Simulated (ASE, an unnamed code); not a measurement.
# PH3O4 (P2_1/c) (192 atoms), step 2 of a relaxation

Geometry: step 2 of a relaxation. Computed with the unnamed code: Kohn-Sham DFT, RPBE+D4, PAW (set soft_2), plane waves; cutoff 420 eV, Γ point, fixed occupations.

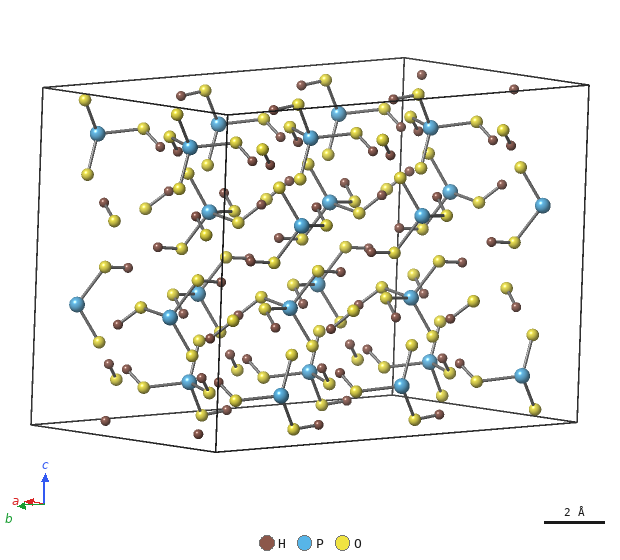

The structure (hydrogen brown, phosphorus blue, oxygen yellow). Bonds to atoms that aren't drawn are left out.

Cell vectors (Å):

```
11.514 0.000 0.000
0.000 14.493 0.000
-1.064 0.000 11.525
```

Positions in Å, forces in eV/Å:

```csv
atom,x,y,z,fx,fy,fz
H1,2.52,3.05,2.01,0.57,0.12,0.40
H2,2.71,0.63,3.73,-0.54,0.10,-0.38
H3,2.19,1.79,9.52,-0.56,-0.21,-0.37
H4,1.98,4.20,7.78,0.57,-0.17,0.43
H5,4.79,2.29,1.95,-0.24,0.47,0.49
H6,0.44,4.73,3.81,0.30,0.44,-0.46
H7,-0.08,2.53,9.57,0.08,-0.31,-0.33
H8,4.25,0.14,7.73,-0.38,-0.53,0.53
H9,1.51,4.55,0.46,-0.02,-0.66,0.09
H10,3.71,2.12,5.27,0.01,-0.77,-0.11
H11,3.16,0.29,11.06,0.07,0.75,-0.23
H12,0.99,2.68,6.23,-0.05,0.64,0.15
P13,1.05,1.50,1.60,-0.15,-0.45,0.18
P14,4.17,3.90,4.16,0.45,-0.20,-0.81
P15,3.65,3.35,9.93,-0.03,-0.94,0.48
P16,0.52,0.91,7.37,-0.27,0.91,0.03
O17,1.37,0.84,2.91,0.12,-0.19,0.50
O18,3.87,3.25,2.83,-0.19,-0.11,-0.28
O19,3.32,3.97,8.63,-0.43,0.86,-1.75
O20,0.84,1.56,8.69,0.11,0.24,0.49
O21,1.71,2.90,1.45,-0.23,0.63,-0.38
O22,3.52,0.49,4.30,0.52,0.23,0.44
O23,3.00,1.92,10.08,0.39,-0.14,0.37
O24,1.17,4.34,7.22,-0.04,-0.98,-0.48
O25,5.30,1.67,1.36,-0.57,-0.39,-0.64
O26,-0.06,4.11,4.40,1.18,-0.25,0.57
O27,-0.58,3.15,10.17,-0.01,0.31,0.40
O28,4.74,0.76,7.13,-0.50,0.40,-0.68
O29,1.56,0.68,0.36,0.14,0.42,-0.49
O30,3.66,3.08,5.38,-0.27,0.29,0.81
O31,3.13,4.15,11.16,-0.25,0.01,0.88
O32,1.05,1.72,6.13,0.03,-0.58,-0.34
H33,2.50,7.86,2.03,0.58,0.23,0.34
H34,2.72,5.45,3.72,-0.48,0.19,-0.31
H35,2.17,6.62,9.48,-0.36,-0.16,-0.25
H36,1.98,9.03,7.77,0.65,-0.20,0.46
H37,4.79,7.12,1.95,-0.28,0.46,0.45
H38,0.42,9.53,3.80,0.36,0.55,-0.51
H39,-0.10,7.38,9.58,0.32,-0.53,-0.52
H40,4.26,4.96,7.71,-0.34,-0.58,0.59
H41,1.49,9.40,0.46,-0.02,-0.56,0.09
H42,3.72,6.99,5.29,0.01,-0.77,-0.10
H43,3.19,5.11,11.06,-0.01,0.54,-0.07
H44,0.97,7.52,6.22,-0.03,0.66,0.10
P45,1.06,6.32,1.59,-0.44,0.23,-0.09
P46,4.18,8.75,4.15,0.07,-0.62,-0.11
P47,3.64,8.17,9.92,0.05,0.10,-0.56
P48,0.52,5.74,7.36,-0.54,0.54,0.11
O49,1.38,5.68,2.90,0.17,-0.50,0.97
O50,3.86,8.08,2.84,-0.11,-0.19,-0.47
O51,3.32,8.81,8.60,-0.15,0.22,-0.37
O52,0.83,6.40,8.67,0.27,0.42,0.86
O53,1.70,7.74,1.45,-0.28,0.32,-0.36
O54,3.52,5.31,4.30,0.14,0.54,0.33
O55,3.00,6.74,10.04,0.14,-0.33,0.32
O56,1.16,9.17,7.23,-0.09,-0.95,-0.47
O57,5.28,6.51,1.33,-0.03,-0.50,-0.51
O58,-0.06,8.93,4.41,0.32,-0.51,0.65
O59,-0.59,7.99,10.18,-0.15,0.39,0.49
O60,4.75,5.55,7.11,-0.50,0.47,-0.76
O61,1.54,5.51,0.35,0.34,0.25,-0.76
O62,3.65,7.94,5.39,-0.11,0.65,0.40
O63,3.12,8.97,11.15,-0.21,-0.35,0.59
O64,1.02,6.56,6.12,0.28,-0.30,-0.70
H65,2.53,12.71,2.04,0.28,0.09,0.23
H66,2.71,10.28,3.71,-0.49,0.21,-0.32
H67,2.18,11.45,9.48,-0.59,-0.12,-0.38
H68,1.98,13.86,7.80,0.57,-0.19,0.40
H69,4.79,11.94,1.95,-0.21,0.44,0.48
H70,0.44,14.36,3.81,0.31,0.47,-0.46
H71,-0.10,12.20,9.59,0.35,-0.50,-0.50
H72,4.26,9.78,7.72,-0.14,-0.29,0.29
H73,1.51,14.21,0.47,-0.04,-0.63,0.13
H74,3.71,11.80,5.28,-0.02,-0.55,0.01
H75,3.16,9.94,11.03,-0.01,0.68,-0.08
H76,0.98,12.35,6.24,-0.01,0.66,0.09
P77,1.05,11.17,1.60,0.30,-0.61,0.34
P78,4.18,13.56,4.17,-0.65,0.34,-0.33
P79,3.65,13.00,9.94,-0.55,0.50,-1.41
P80,0.52,10.57,7.36,-0.53,0.90,0.62
O81,1.37,10.50,2.91,0.11,-0.34,0.69
O82,3.84,12.92,2.85,0.04,-0.31,-0.44
O83,3.32,13.66,8.61,0.10,-0.20,0.24
O84,0.83,11.25,8.68,0.23,0.08,0.34
O85,1.70,12.57,1.48,0.14,0.98,-0.30
O86,3.54,10.17,4.27,0.11,0.57,0.34
O87,2.98,11.58,10.06,0.49,-0.14,0.48
O88,1.17,14.00,7.24,-0.05,-0.96,-0.44
O89,5.28,11.32,1.36,-0.12,-0.39,-0.64
O90,-0.06,13.75,4.41,0.42,-0.35,0.51
O91,-0.58,12.81,10.20,0.30,0.36,0.50
O92,4.76,10.40,7.12,-0.45,0.16,-0.45
O93,1.56,10.36,0.36,0.26,0.20,-0.70
O94,3.66,12.76,5.41,0.02,0.19,0.32
O95,3.13,13.83,11.15,-0.19,-0.64,0.83
O96,1.01,11.39,6.12,0.34,-0.26,-0.70
H97,8.27,3.05,2.02,0.51,0.14,0.37
H98,8.47,0.63,3.73,-0.35,0.17,-0.23
H99,7.95,1.78,9.50,-0.43,-0.20,-0.28
H100,7.73,4.20,7.79,0.58,-0.13,0.37
H101,10.55,2.29,1.96,-0.31,0.51,0.52
H102,6.20,4.70,3.82,0.24,0.46,-0.47
H103,5.67,2.55,9.59,0.27,-0.54,-0.56
H104,10.02,0.13,7.71,-0.50,-0.70,0.69
H105,7.28,4.55,0.47,-0.04,-0.66,0.14
H106,9.49,2.16,5.29,0.00,-0.74,-0.06
H107,8.95,0.27,11.08,0.03,0.81,-0.16
H108,6.74,2.68,6.23,0.01,0.59,0.06
P109,6.81,1.50,1.60,0.14,-0.01,-0.34
P110,9.95,3.92,4.15,-1.33,-0.34,0.16
P111,9.40,3.34,9.93,1.05,-0.69,0.09
P112,6.26,0.92,7.37,0.61,-0.27,0.15
O113,7.15,0.84,2.90,0.22,-0.55,1.14
O114,9.60,3.26,2.85,0.05,-0.31,-0.70
O115,9.09,3.98,8.62,-0.44,0.62,-1.08
O116,6.59,1.55,8.70,0.09,0.42,0.53
O117,7.45,2.92,1.47,-0.20,0.49,-0.40
O118,9.29,0.50,4.29,-0.01,0.62,0.18
O119,8.77,1.90,10.06,0.13,-0.16,0.35
O120,6.93,4.34,7.23,-0.26,-0.52,-0.48
O121,11.04,1.68,1.36,-0.10,-0.42,-0.62
O122,5.70,4.08,4.40,0.08,-0.39,0.61
O123,5.16,3.17,10.16,0.62,0.43,0.77
O124,10.51,0.74,7.12,0.17,0.63,-0.77
O125,7.34,0.69,0.36,0.13,0.49,-0.49
O126,9.43,3.12,5.40,0.03,0.55,0.26
O127,8.92,4.14,11.18,-0.41,-0.40,0.78
O128,6.79,1.72,6.13,0.07,-0.35,-0.32
H129,8.27,7.88,2.03,0.29,0.14,0.20
H130,8.47,5.47,3.72,-0.29,0.05,-0.20
H131,7.94,6.61,9.50,-0.70,-0.19,-0.47
H132,7.76,9.03,7.79,0.24,-0.10,0.22
H133,10.55,7.10,1.95,-0.35,0.57,0.54
H134,6.19,9.53,3.80,0.28,0.38,-0.36
H135,5.65,7.38,9.57,0.32,-0.49,-0.51
H136,10.02,4.95,7.72,-0.19,-0.35,0.34
H137,7.25,9.37,0.49,0.01,-0.73,0.04
H138,9.46,6.97,5.28,0.03,-0.89,-0.14
H139,8.95,5.10,11.06,0.02,0.84,-0.10
H140,6.73,7.52,6.24,-0.01,0.95,0.11
P141,6.81,6.32,1.60,-0.43,0.98,0.05
P142,9.93,8.74,4.17,0.10,-0.23,-0.53
P143,9.39,8.16,9.92,0.75,0.67,0.10
P144,6.27,5.75,7.36,0.16,-0.02,0.38
O145,7.12,5.70,2.92,0.21,-0.61,1.13
O146,9.60,8.09,2.85,-0.07,-0.34,-0.63
O147,9.08,8.82,8.61,-0.21,0.25,-0.67
O148,6.58,6.39,8.67,0.19,0.39,0.68
O149,7.45,7.76,1.46,-0.10,0.07,-0.23
O150,9.28,5.33,4.29,0.10,0.61,0.22
O151,8.75,6.75,10.05,0.19,-0.71,0.52
O152,6.92,9.16,7.24,0.07,-0.55,-0.33
O153,11.04,6.50,1.34,-0.05,-0.45,-0.51
O154,5.71,8.91,4.41,0.19,-0.21,0.40
O155,5.17,8.01,10.16,0.18,0.34,0.63
O156,10.51,5.57,7.11,-0.27,0.21,-0.43
O157,7.33,5.51,0.39,0.37,0.13,-1.05
O158,9.41,7.92,5.39,-0.23,0.52,0.84
O159,8.90,8.99,11.16,-0.27,-0.82,0.51
O160,6.77,6.56,6.12,0.21,-0.58,-0.64
H161,8.28,12.69,2.02,0.39,0.10,0.28
H162,8.47,10.27,3.72,-0.31,0.19,-0.15
H163,7.94,11.44,9.50,-0.62,-0.08,-0.43
H164,7.72,13.86,7.80,0.69,-0.18,0.48
H165,10.55,11.95,1.97,-0.17,0.30,0.27
H166,6.20,14.36,3.82,0.44,0.72,-0.74
H167,5.66,12.20,9.58,0.44,-0.68,-0.68
H168,10.01,9.80,7.72,-0.18,-0.36,0.39
H169,7.28,14.22,0.46,-0.01,-0.68,0.11
H170,9.48,11.82,5.30,0.04,-0.80,-0.12
H171,8.92,9.94,11.05,0.03,0.92,-0.19
H172,6.77,12.34,6.26,0.00,0.75,0.11
P173,6.82,11.14,1.59,-0.50,0.29,1.00
P174,9.94,13.58,4.14,-0.13,-0.32,1.20
P175,9.41,12.99,9.94,-0.39,0.06,-0.30
P176,6.28,10.58,7.36,-0.44,-0.15,0.68
O177,7.13,10.52,2.93,0.13,-0.40,0.50
O178,9.62,12.93,2.85,-0.28,-0.62,-1.28
O179,9.07,13.64,8.63,0.05,0.28,-0.50
O180,6.58,11.21,8.69,0.28,0.37,0.56
O181,7.47,12.55,1.46,-0.07,0.77,-0.41
O182,9.29,10.15,4.29,-0.17,0.72,0.25
O183,8.75,11.58,10.07,0.48,-0.34,0.53
O184,6.90,13.98,7.25,-0.61,-0.08,-0.55
O185,11.05,11.34,1.35,-0.92,-0.10,-0.39
O186,5.70,13.74,4.40,0.25,-0.67,0.91
O187,5.17,12.82,10.16,0.23,0.53,0.87
O188,10.51,10.42,7.13,-0.35,0.15,-0.50
O189,7.32,10.33,0.37,0.36,-0.09,-1.04
O190,9.41,12.77,5.40,0.01,0.82,0.01
O191,8.90,13.80,11.18,-0.21,-0.57,0.63
O192,6.78,11.39,6.13,0.42,-0.17,-0.88
```

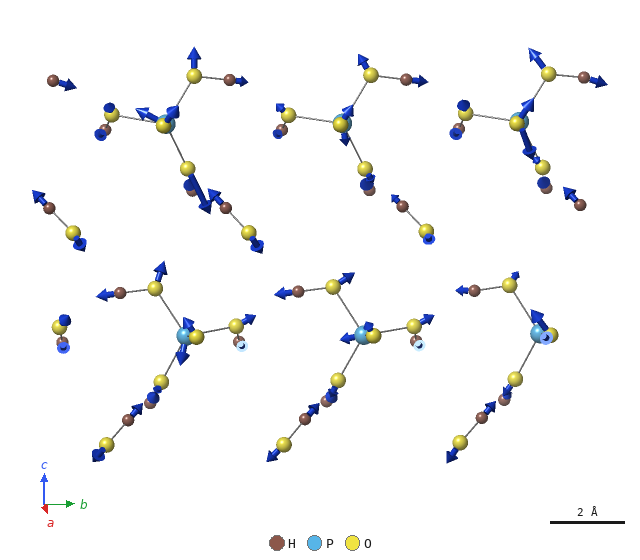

The forces as arrows, the longest 2.00 eV/Å. Drawn is a slice 4 Å thick, seen along the normal of the bc plane. Bonds to atoms that aren't drawn are left out.

Only the Γ point is sampled, in a cell whose shortest periodic width is 11 Å.

The r.m.s. force component is 0.467 eV/Å; the longest force, 2.00 eV/Å, acts on O19. The energy lies 21.6 meV/atom below that of the first step of this run.

Run time: 2.1 min on 4 threads of Arm Neoverse V2, shared host (unnamed code, relaxation of atoms, RPBE+D4, PH3O4, 192 atoms, k-mesh 1×1×1, cutoff 420 eV).

[Logs are printed without paths, hosts, clocks, repeated set-up lines and the standing remarks that a program may print on its own settings, such as how far it seeks lower states.]

[Hosts, paths, dates, database ids (printed as entryN), source tags and the programs' standing remarks are cut or masked in the printed files.]
